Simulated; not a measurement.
# Li: phonon widths from electron–phonon coupling

Lithium (Li, space group Im3̄m, No. 229), a = 3.434 Å. Computed with PBE: phonons by linear response on 6 × 6 × 6 wavevectors and couplings interpolated to a 40 × 40 × 40 mesh, at the computed lattice constants. The area of each dot shows the half width of that phonon.

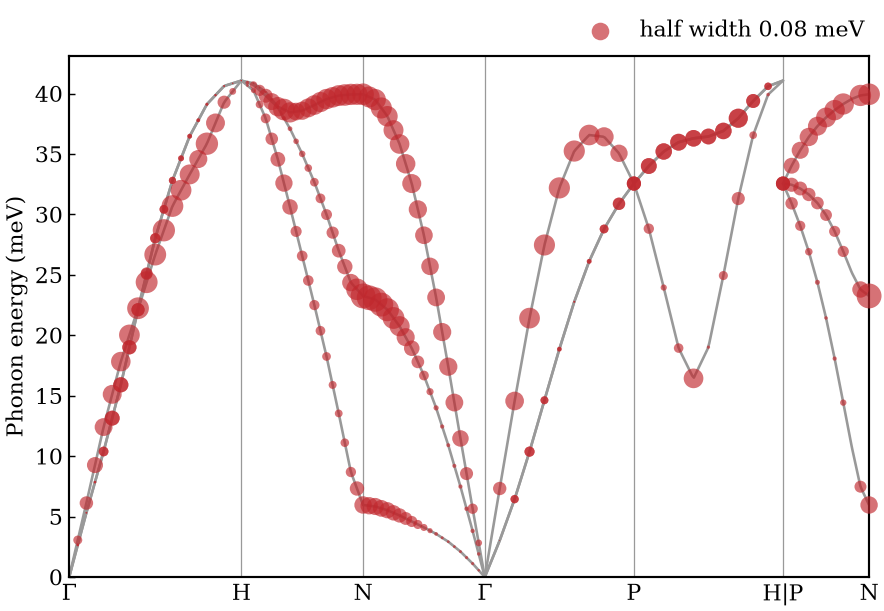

Phonons decay into electron–hole pairs, which gives them a width. The largest half width on these lines is 0.16 meV, for a phonon of 23.3 meV at N. Dots stand at the 88 wavevectors for which widths are at hand; bare stretches of the lines say nothing on damping. Summed over the whole zone the coupling constant is λ = 0.46.

The run (DFPT phonons and electron-phonon coupling, PBE, Li, 1 atom, k-mesh 24×24×24, cutoff 420 eV, q-mesh 6×6×6, dense mesh 40×40×40) took 11 min on 4 threads of Arm Neoverse V2, shared host.
